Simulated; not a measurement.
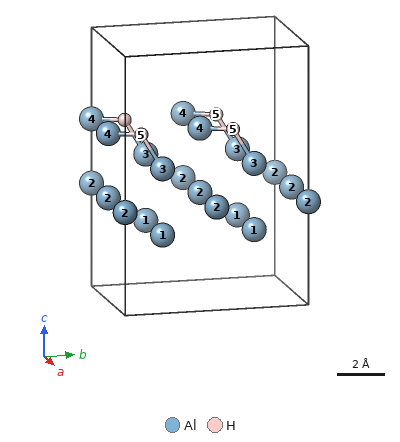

Fig. 1: The input geometry (ball-and-stick view of the 2 × 2 repeat of the cell, with the vacuum cut short, seen slightly off an axis; atoms are numbered from 1 in the order of the input). An atom can appear more than once, as a periodic image.

Run report: Al$_{4}$H, geometry relaxation (part 1 of 2)

System: Al$_{4}$H (slab, 5 atoms in the cell).
Method: DFT PBE, scalar-relativistic, plane waves, PAW, PAW set soft_1, no spin polarisation.

The structure derives from an entry of the Crystallography Open Database. The input holds or restrains some coordinates. Forces given for the steps count only the free coordinates. Figures and captions count atoms from 1; the log counts them from 0 in places.

The program's output:
```
Engine: dft, aarch64-unknown-linux-gnu
Pseudopotentials: kind: paw
Pseudopotential: Al, paw, valence charge 3, recommended cutoff 420 eV (normal), [file]
Pseudopotential: H, paw, valence charge 1, recommended cutoff 420 eV (normal), [file]
Functional definition: PBE
  parameter kappa = 0.804
  parameter beta = 0.06672455060314922
  exchange = pbe_x(kappa = kappa, mu = beta*pi^2/3)
  correlation = pbe_c(beta = beta)
Crystal: 5 atoms, lattice volume = 227.867 Å³
Basis set: ecut = 420 eV, 4481 PW (Γ), exchange–correlation on 40×60×270 points (8 copies of the dense FFT grid, shifted against one another)
Bands: 12, of which v1, the nominal top of the filled ones, is band 7 counted from 1 (6 counted from 0)
Symmetry: 1 space group operations
Space group: P1 (ITA 1), of the structure as read, at distance tolerance 6.1e-5 Å
k-points: 32 of 63 (time reversal used)
Non-local potential: Al, projectors of the file, l = 0: 2, l = 1: 2, l = 2: 1
Non-local potential: H, projectors of the file, l = 0: 2, l = 1: 1
PAW form: soft (Blöchl's): semilocal exchange-correlation on the pseudo side does not see the compensation charge
PAW one-centre angular grid: Al, 110 points (default); XC on 64 Gauss nodes
PAW one-centre angular grid: H, 110 points (default); XC on 64 Gauss nodes
Initial density: superposition of atomic densities (neutral atoms: chi_scale 0, normalization atom)
Initial wavefunctions: pseudopotential atomic-orbital guess
Functional: x = pbe(κ = 0.804, μ = 0.2195149727645171), c = pbe(β = 0.06672455060314922)
SCF iter   1: F=—  HF=-2164.936292 eV  |F-HF|=—  |Δ(HF+E_count)|=         —  Δρ=2.77e-2  dr2=5.70e0  ethr=3.10e-3  p=-0.000 e·Å  D=-2.31e-6 V/Å  ΔV_dip=0.00 eV  dr2_dipole=1.48e-1  V_vac-E_F(+/−)=6.30/6.30 eV  ⟨swp⟩=9.0  Hψ=3566  notcnv=0
efield: sawtooth ramp at fractional position 0.7926 (placed from the atoms, in the widest stretch of the axis that holds none; the zero of the levels goes with the place), width 0.0400; the density the first Hamiltonian is built on has a dipole p = -0.000 e·Å; the dipole correction subtracts the counter field D = -2.31e-6 V/Å, which shifts the + side's vacuum level by +0.00 eV against the − side's; the planar-averaged density in the ramp window peaks in size at 1.7e-6 e/Å³
preconditioner: auto → LDOS  [metal: Δε(μ)=0.052 eV  Ē_g=7.347 eV  σ=0.100 eV  W_gap=0.28  n_scr=20 (ndim 8)  ℏωp=8.9 eV  f_vac=0.518  D(μ)=2.45/eV (n_scr^D=8)  β→1.0]
SCF iter   2: F=—  HF=-2163.691742 eV  |F-HF|=—  |Δ(HF+E_count)|=    1.24e0  Δρ=9.28e-3  dr2=4.92e-1  ethr=3.10e-3  p=-0.028 e·Å  D=-2.24e-2 V/Å  ΔV_dip=0.44 eV  dr2_dipole=8.26e-2  V_vac-E_F(+/−)=3.97/3.53 eV  ⟨swp⟩=3.1  Hψ=1126  notcnv=0  defer=29
SCF iter   3: F=—  HF=-2163.693355 eV  |F-HF|=—  |Δ(HF+E_count)|=   1.61e-3  Δρ=2.37e-3  dr2=5.63e-2  ethr=3.10e-3  p=-0.002 e·Å  D=-1.29e-3 V/Å  ΔV_dip=0.03 eV  dr2_dipole=1.22e-5  V_vac-E_F(+/−)=4.11/4.08 eV  ⟨swp⟩=2.9  Hψ=759  notcnv=0  defer=29
SCF iter   4: F=—  HF=-2163.687410 eV  |F-HF|=—  |Δ(HF+E_count)|=   5.94e-3  Δρ=5.29e-4  dr2=2.26e-3  ethr=4.33e-4  p=0.002 e·Å  D=1.46e-3 V/Å  ΔV_dip=-0.03 eV  dr2_dipole=2.81e-4  V_vac-E_F(+/−)=3.85/3.88 eV  ⟨swp⟩=2.5  Hψ=628  notcnv=0  defer=24
SCF iter   5: F=—  HF=-2163.687246 eV  |F-HF|=—  |Δ(HF+E_count)|=   1.64e-4  Δρ=1.55e-4  dr2=1.78e-4  ethr=1.74e-5  p=0.005 e·Å  D=3.91e-3 V/Å  ΔV_dip=-0.08 eV  dr2_dipole=2.84e-5  V_vac-E_F(+/−)=3.77/3.84 eV  ⟨swp⟩=2.2  Hψ=637  notcnv=0  defer=23
SCF iter   6: F=-2163.687264 eV  HF=-2163.687264 eV  |F-HF|=2.52e-7  |Δ(HF+E_count)|=   1.73e-5  Δρ=3.76e-5  dr2=7.02e-6  ethr=1.20e-7  p=0.006 e·Å  D=4.53e-3 V/Å  ΔV_dip=-0.09 eV  dr2_dipole=1.28e-6  V_vac-E_F(+/−)=3.75/3.84 eV  ⟨swp⟩=19.7  Hψ=4605  notcnv=0
SCF 1 converged in 6 iterations: F = -2163.687264 eV  dr2 = 7.02e-6
  greatest PAW one-centre occupation: 0.481 electrons in one spin orbital (limit 2), on the Al atom at site 0 (counted from 0), in its partial waves of l = 0
relax step   1: F+E_penalty+E_count = -2163.68726352 eV  Δ(F+E_penalty+E_count) = +0.000e0 eV  max|allowed force component| = 8.626e-1 eV/Å  Δτ_max = 0.0000 Å  (6 SCF iters, dr2 threshold 1.56e-5 eV, accepted)
Initial density: handed on by an earlier stage of this run
Initial wavefunctions: those handed on with the density
iter 1 solved again at ethr=2.46e-4 eV; its pass at ethr=3.10e-3 eV (dr2=3.20e-2 eV) is discarded
SCF iter   1: F=—  HF=-2163.778468 eV  |F-HF|=—  |Δ(HF+E_count)|=         —  Δρ=4.30e-3  dr2=3.12e-2  ethr=2.46e-4  p=0.006 e·Å  D=4.54e-3 V/Å  ΔV_dip=-0.09 eV  dr2_dipole=1.11e-4  V_vac-E_F(+/−)=3.74/3.83 eV  ⟨swp⟩=1.0  Hψ=1886  notcnv=0  defer=27
efield: sawtooth ramp at fractional position 0.7926 (handed on by an earlier solve), width 0.0400; the density the first Hamiltonian is built on has a dipole p = 0.006 e·Å; the dipole correction subtracts the counter field D = 4.54e-3 V/Å, which shifts the + side's vacuum level by -0.09 eV against the − side's; the planar-averaged density in the ramp window peaks in size at 1.3e-6 e/Å³
preconditioner: auto → LDOS  [metal: Δε(μ)=0.032 eV  Ē_g=6.809 eV  σ=0.100 eV  W_gap=0.17  n_scr=20 (ndim 8)  ℏωp=8.9 eV  f_vac=0.542  D(μ)=2.90/eV (n_scr^D=8)  β→1.0]
SCF iter   2: F=—  HF=-2163.771742 eV  |F-HF|=—  |Δ(HF+E_count)|=   6.73e-3  Δρ=7.86e-4  dr2=2.60e-3  ethr=2.40e-4  p=0.007 e·Å  D=5.66e-3 V/Å  ΔV_dip=-0.11 eV  dr2_dipole=7.09e-5  V_vac-E_F(+/−)=3.74/3.85 eV  ⟨swp⟩=2.7  Hψ=595  notcnv=0  defer=27
SCF iter   3: F=—  HF=-2163.771576 eV  |F-HF|=—  |Δ(HF+E_count)|=   1.67e-4  Δρ=2.05e-4  dr2=1.73e-4  ethr=2.00e-5  p=0.009 e·Å  D=7.31e-3 V/Å  ΔV_dip=-0.14 eV  dr2_dipole=1.06e-6  V_vac-E_F(+/−)=3.71/3.85 eV  ⟨swp⟩=2.0  Hψ=580  notcnv=0  defer=27
SCF iter   4: F=-2163.771583 eV  HF=-2163.771584 eV  |F-HF|=1.53e-6  |Δ(HF+E_count)|=   8.38e-6  Δρ=5.43e-5  dr2=1.21e-5  ethr=3.58e-7  p=0.009 e·Å  D=7.40e-3 V/Å  ΔV_dip=-0.15 eV  dr2_dipole=2.04e-6  V_vac-E_F(+/−)=3.71/3.85 eV  ⟨swp⟩=17.3  Hψ=4453  notcnv=0
SCF 2 converged in 4 iterations: F = -2163.771583 eV  dr2 = 1.21e-5
relax step   2: F+E_penalty+E_count = -2163.77158277 eV  Δ(F+E_penalty+E_count) = -8.432e-2 eV  max|allowed force component| = 6.624e-1 eV/Å  Δτ_max = 0.1119 Å  (4 SCF iters, dr2 threshold 4.65e-5 eV, accepted)
iter 1 solved again at ethr=6.34e-4 eV; its pass at ethr=3.10e-3 eV (dr2=8.24e-2 eV) is discarded
SCF iter   1: F=—  HF=-2163.896458 eV  |F-HF|=—  |Δ(HF+E_count)|=         —  Δρ=6.74e-3  dr2=8.09e-2  ethr=6.34e-4  p=0.009 e·Å  D=7.40e-3 V/Å  ΔV_dip=-0.15 eV  dr2_dipole=1.06e-4  V_vac-E_F(+/−)=3.73/3.87 eV  ⟨swp⟩=1.1  Hψ=2070  notcnv=0  defer=24
efield: sawtooth ramp at fractional position 0.7926 (handed on by an earlier solve), width 0.0400; the density the first Hamiltonian is built on has a dipole p = 0.009 e·Å; the dipole correction subtracts the counter field D = 7.40e-3 V/Å, which shifts the + side's vacuum level by -0.15 eV against the − side's; the planar-averaged density in the ramp window peaks in size at 1.7e-6 e/Å³
preconditioner: auto → LDOS  [metal: Δε(μ)=0.036 eV  Ē_g=6.738 eV  σ=0.100 eV  W_gap=0.20  n_scr=20 (ndim 8)  ℏωp=8.9 eV  f_vac=0.541  D(μ)=3.04/eV (n_scr^D=8)  β→1.0]
SCF iter   2: F=—  HF=-2163.879848 eV  |F-HF|=—  |Δ(HF+E_count)|=   1.66e-2  Δρ=1.39e-3  dr2=9.31e-3  ethr=6.22e-4  p=0.010 e·Å  D=8.21e-3 V/Å  ΔV_dip=-0.16 eV  dr2_dipole=2.75e-4  V_vac-E_F(+/−)=3.75/3.92 eV  ⟨swp⟩=2.2  Hψ=693  notcnv=0  defer=24
SCF iter   3: F=—  HF=-2163.878875 eV  |F-HF|=—  |Δ(HF+E_count)|=   9.74e-4  Δρ=5.20e-4  dr2=1.15e-3  ethr=7.16e-5  p=0.013 e·Å  D=1.03e-2 V/Å  ΔV_dip=-0.20 eV  dr2_dipole=1.25e-4  V_vac-E_F(+/−)=3.71/3.91 eV  ⟨swp⟩=2.4  Hψ=624  notcnv=0  defer=25
SCF iter   4: F=—  HF=-2163.878836 eV  |F-HF|=—  |Δ(HF+E_count)|=   3.82e-5  Δρ=1.83e-4  dr2=1.66e-4  ethr=8.86e-6  p=0.013 e·Å  D=1.03e-2 V/Å  ΔV_dip=-0.20 eV  dr2_dipole=6.56e-6  V_vac-E_F(+/−)=3.71/3.92 eV  ⟨swp⟩=2.7  Hψ=588  notcnv=0  defer=25
SCF iter   5: F=-2163.878816 eV  HF=-2163.878820 eV  |F-HF|=3.27e-6  |Δ(HF+E_count)|=   1.68e-5  Δρ=3.17e-5  dr2=5.96e-6  ethr=2.11e-7  p=0.013 e·Å  D=1.06e-2 V/Å  ΔV_dip=-0.21 eV  dr2_dipole=9.69e-7  V_vac-E_F(+/−)=3.71/3.92 eV  ⟨swp⟩=17.5  Hψ=4205  notcnv=0
SCF 3 converged in 5 iterations: F = -2163.878816 eV  dr2 = 5.96e-6
  greatest PAW one-centre occupation: 0.482 electrons in one spin orbital (limit 2), on the Al atom at site 0 (counted from 0), in its partial waves of l = 0
relax step   3: F+E_penalty+E_count = -2163.87881633 eV  Δ(F+E_penalty+E_count) = -1.072e-1 eV  max|allowed force component| = 4.512e-1 eV/Å  Δτ_max = 0.1950 Å  (5 SCF iters, dr2 threshold 2.74e-5 eV, accepted)
iter 1 solved again at ethr=5.43e-4 eV; its pass at ethr=3.10e-3 eV (dr2=7.06e-2 eV) is discarded
SCF iter   1: F=—  HF=-2163.960903 eV  |F-HF|=—  |Δ(HF+E_count)|=         —  Δρ=5.96e-3  dr2=7.07e-2  ethr=5.43e-4  p=0.013 e·Å  D=1.06e-2 V/Å  ΔV_dip=-0.21 eV  dr2_dipole=2.08e-3  V_vac-E_F(+/−)=3.76/3.96 eV  ⟨swp⟩=1.1  Hψ=2060  notcnv=0  defer=23
efield: sawtooth ramp at fractional position 0.7926 (handed on by an earlier solve), width 0.0400; the density the first Hamiltonian is built on has a dipole p = 0.013 e·Å; the dipole correction subtracts the counter field D = 1.06e-2 V/Å, which shifts the + side's vacuum level by -0.21 eV against the − side's; the planar-averaged density in the ramp window peaks in size at 1.3e-6 e/Å³
preconditioner: auto → LDOS  [metal: Δε(μ)=0.033 eV  Ē_g=6.684 eV  σ=0.100 eV  W_gap=0.18  n_scr=20 (ndim 8)  ℏωp=8.9 eV  f_vac=0.540  D(μ)=3.35/eV (n_scr^D=16)  β→1.0]
SCF iter   2: F=—  HF=-2163.946437 eV  |F-HF|=—  |Δ(HF+E_count)|=   1.45e-2  Δρ=1.33e-3  dr2=9.22e-3  ethr=5.43e-4  p=0.011 e·Å  D=8.45e-3 V/Å  ΔV_dip=-0.17 eV  dr2_dipole=1.17e-3  V_vac-E_F(+/−)=3.83/3.99 eV  ⟨swp⟩=2.7  Hψ=640  notcnv=0  defer=23
SCF iter   3: F=—  HF=-2163.946236 eV  |F-HF|=—  |Δ(HF+E_count)|=   2.01e-4  Δρ=5.68e-4  dr2=1.83e-3  ethr=7.09e-5  p=0.011 e·Å  D=8.84e-3 V/Å  ΔV_dip=-0.17 eV  dr2_dipole=3.95e-4  V_vac-E_F(+/−)=3.82/3.99 eV  ⟨swp⟩=2.6  Hψ=602  notcnv=0  defer=25
SCF iter   4: F=—  HF=-2163.946140 eV  |F-HF|=—  |Δ(HF+E_count)|=   9.61e-5  Δρ=3.12e-4  dr2=5.04e-4  ethr=1.41e-5  p=0.010 e·Å  D=8.08e-3 V/Å  ΔV_dip=-0.16 eV  dr2_dipole=6.19e-5  V_vac-E_F(+/−)=3.83/3.99 eV  ⟨swp⟩=2.4  Hψ=579  notcnv=0  defer=25
SCF iter   5: F=-2163.946046 eV  HF=-2163.946070 eV  |F-HF|=2.44e-5  |Δ(HF+E_count)|=   6.95e-5  Δρ=6.83e-5  dr2=2.79e-5  ethr=7.27e-7  p=0.010 e·Å  D=7.87e-3 V/Å  ΔV_dip=-0.16 eV  dr2_dipole=6.71e-6  V_vac-E_F(+/−)=3.84/3.99 eV  ⟨swp⟩=18.6  Hψ=4324  notcnv=0
SCF 4 converged in 5 iterations: F = -2163.946046 eV  dr2 = 2.79e-5
relax step   4: F+E_penalty+E_count = -2163.94604595 eV  Δ(F+E_penalty+E_count) = -6.723e-2 eV  max|allowed force component| = 2.277e-1 eV/Å  Δτ_max = 0.1950 Å  (5 SCF iters, dr2 threshold 9.45e-5 eV, accepted)
iter 1 solved again at ethr=5.41e-4 eV; its pass at ethr=3.10e-3 eV (dr2=7.03e-2 eV) is discarded
SCF iter   1: F=—  HF=-2163.978873 eV  |F-HF|=—  |Δ(HF+E_count)|=         —  Δρ=5.40e-3  dr2=7.19e-2  ethr=5.41e-4  p=0.010 e·Å  D=7.87e-3 V/Å  ΔV_dip=-0.16 eV  dr2_dipole=5.54e-3  V_vac-E_F(+/−)=3.88/4.04 eV  ⟨swp⟩=1.1  Hψ=2049  notcnv=0  defer=26
efield: sawtooth ramp at fractional position 0.7926 (handed on by an earlier solve), width 0.0400; the density the first Hamiltonian is built on has a dipole p = 0.010 e·Å; the dipole correction subtracts the counter field D = 7.87e-3 V/Å, which shifts the + side's vacuum level by -0.16 eV against the − side's; the planar-averaged density in the ramp window peaks in size at 1.3e-6 e/Å³
preconditioner: auto → LDOS  [metal: Δε(μ)=0.089 eV  Ē_g=6.626 eV  σ=0.100 eV  W_gap=0.47  n_scr=20 (ndim 8)  ℏωp=8.9 eV  f_vac=0.537  D(μ)=3.14/eV (n_scr^D=10)  β→1.0]
SCF iter   2: F=—  HF=-2163.964363 eV  |F-HF|=—  |Δ(HF+E_count)|=   1.45e-2  Δρ=1.30e-3  dr2=9.42e-3  ethr=5.41e-4  p=0.002 e·Å  D=1.86e-3 V/Å  ΔV_dip=-0.04 eV  dr2_dipole=1.90e-3  V_vac-E_F(+/−)=4.03/4.07 eV  ⟨swp⟩=2.9  Hψ=627  notcnv=0  defer=26
SCF iter   3: F=—  HF=-2163.964185 eV  |F-HF|=—  |Δ(HF+E_count)|=   1.79e-4  Δρ=5.58e-4  dr2=2.00e-3  ethr=7.24e-5  p=0.001 e·Å  D=4.88e-4 V/Å  ΔV_dip=-0.01 eV  dr2_dipole=4.75e-4  V_vac-E_F(+/−)=4.05/4.06 eV  ⟨swp⟩=2.1  Hψ=577  notcnv=0  defer=27
SCF iter   4: F=—  HF=-2163.963973 eV  |F-HF|=—  |Δ(HF+E_count)|=   2.12e-4  Δρ=1.95e-4  dr2=2.69e-4  ethr=1.54e-5  p=-0.001 e·Å  D=-1.16e-3 V/Å  ΔV_dip=0.02 eV  dr2_dipole=4.39e-5  V_vac-E_F(+/−)=4.08/4.06 eV  ⟨swp⟩=2.3  Hψ=570  notcnv=0  defer=28
SCF iter   5: F=-2163.963935 eV  HF=-2163.963936 eV  |F-HF|=1.26e-6  |Δ(HF+E_count)|=   3.71e-5  Δρ=4.23e-5  dr2=8.27e-6  ethr=1.02e-7  p=-0.002 e·Å  D=-1.66e-3 V/Å  ΔV_dip=0.03 eV  dr2_dipole=2.05e-6  V_vac-E_F(+/−)=4.09/4.06 eV  ⟨swp⟩=19.2  Hψ=4363  notcnv=0
SCF 5 converged in 5 iterations: F = -2163.963935 eV  dr2 = 8.27e-6
  greatest PAW one-centre occupation: 0.480 electrons in one spin orbital (limit 2), on the Al atom at site 0 (counted from 0), in its partial waves of l = 0
relax step   5: F+E_penalty+E_count = -2163.96393458 eV  Δ(F+E_penalty+E_count) = -1.789e-2 eV  max|allowed force component| = 5.514e-2 eV/Å  Δτ_max = 0.1950 Å  (5 SCF iters, dr2 threshold 1.32e-5 eV, accepted)
SCF iter   1: F=—  HF=-2163.965367 eV  |F-HF|=—  |Δ(HF+E_count)|=         —  Δρ=9.40e-4  dr2=2.13e-3  ethr=1.87e-4  p=-0.002 e·Å  D=-1.67e-3 V/Å  ΔV_dip=0.03 eV  dr2_dipole=1.47e-4  V_vac-E_F(+/−)=4.09/4.05 eV  ⟨swp⟩=2.0  Hψ=1235  notcnv=0  defer=20
efield: sawtooth ramp at fractional position 0.7926 (handed on by an earlier solve), width 0.0400; the density the first Hamiltonian is built on has a dipole p = -0.002 e·Å; the dipole correction subtracts the counter field D = -1.67e-3 V/Å, which shifts the + side's vacuum level by +0.03 eV against the − side's; the planar-averaged density in the ramp window peaks in size at 1.7e-6 e/Å³
preconditioner: auto → LDOS  [metal: Δε(μ)=0.013 eV  Ē_g=6.656 eV  σ=0.100 eV  W_gap=0.07  n_scr=20 (ndim 8)  ℏωp=8.9 eV  f_vac=0.540  D(μ)=3.44/eV (n_scr^D=16)  β→1.0]
SCF iter   2: F=—  HF=-2163.964855 eV  |F-HF|=—  |Δ(HF+E_count)|=   5.12e-4  Δρ=1.93e-4  dr2=1.76e-4  ethr=1.64e-5  p=-0.000 e·Å  D=-2.53e-4 V/Å  ΔV_dip=0.00 eV  dr2_dipole=3.14e-5  V_vac-E_F(+/−)=4.05/4.05 eV  ⟨swp⟩=2.2  Hψ=847  notcnv=0  defer=23
SCF iter   3: F=—  HF=-2163.964890 eV  |F-HF|=—  |Δ(HF+E_count)|=   3.46e-5  Δρ=7.58e-5  dr2=3.72e-5  ethr=1.35e-6  p=0.000 e·Å  D=8.85e-5 V/Å  ΔV_dip=-0.00 eV  dr2_dipole=7.41e-6  V_vac-E_F(+/−)=4.05/4.05 eV  ⟨swp⟩=2.0  Hψ=555  notcnv=0  defer=23
SCF iter   4: F=—  HF=-2163.964865 eV  |F-HF|=—  |Δ(HF+E_count)|=   2.47e-5  Δρ=2.87e-5  dr2=5.19e-6  ethr=2.86e-7  p=0.000 e·Å  D=3.83e-4 V/Å  ΔV_dip=-0.01 eV  dr2_dipole=7.39e-7  V_vac-E_F(+/−)=4.04/4.05 eV  ⟨swp⟩=2.1  Hψ=573  notcnv=0  defer=23
SCF iter   5: F=—  HF=-2163.964865 eV  |F-HF|=—  |Δ(HF+E_count)|=   1.69e-7  Δρ=7.98e-6  dr2=2.41e-7  ethr=3.99e-8  p=0.001 e·Å  D=4.90e-4 V/Å  ΔV_dip=-0.01 eV  dr2_dipole=5.52e-8  V_vac-E_F(+/−)=4.04/4.05 eV  ⟨swp⟩=2.6  Hψ=572  notcnv=0  defer=23
SCF iter   6: F=-2163.964865 eV  HF=-2163.964865 eV  |F-HF|=9.94e-9  |Δ(HF+E_count)|=   2.93e-7  Δρ=1.93e-6  dr2=1.77e-8  ethr=7.69e-10  p=0.001 e·Å  D=5.13e-4 V/Å  ΔV_dip=-0.01 eV  dr2_dipole=2.18e-9  V_vac-E_F(+/−)=4.04/4.05 eV  ⟨swp⟩=15.7  Hψ=3291  notcnv=0
SCF 6 converged in 6 iterations: F = -2163.964865 eV  dr2 = 1.77e-8
relax step   6: F+E_penalty+E_count = -2163.96486546 eV  Δ(F+E_penalty+E_count) = -9.309e-4 eV  max|allowed force component| = 2.897e-3 eV/Å  Δτ_max = 0.0358 Å  (6 SCF iters, accepted)
```

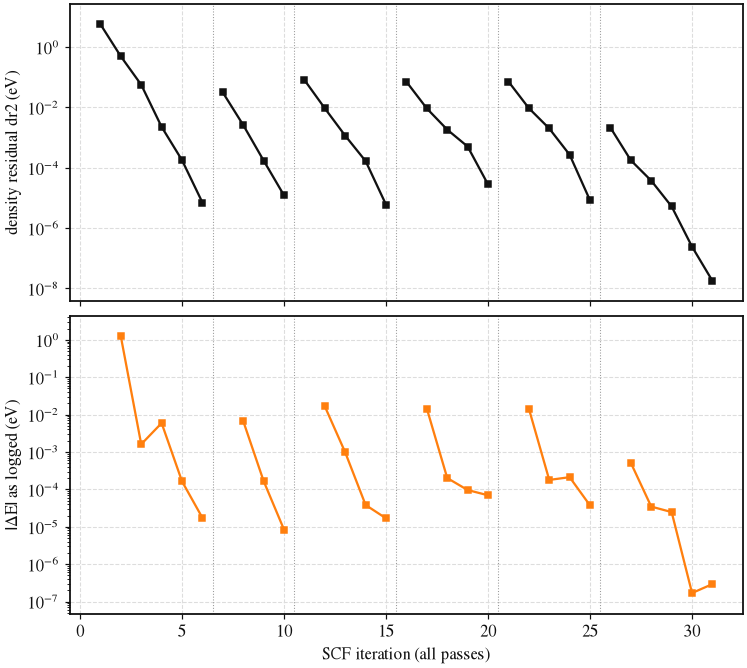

Fig. 2: Convergence of the self-consistent field: density residual dr2 and size of the energy change against the SCF iteration. The dotted lines part the SCF passes of the relaxation: geometry steps, rejected trials and re-solves on a re-selected basis. The 6 passes take 4 to 6 iterations each, 31 in all.

The PBE relaxation behind this (5 atoms in its input) needed 68 s of wall time on one thread of Arm Neoverse V1, with a peak memory of 0.41 GiB. The command was `dft run input.yaml --threads 1 --pin off --max-ram 3072MiB --backend cpu --events-out ev --progress --plain --runs-dir out`. The host was shared, so the time is rough. The program was a development build.
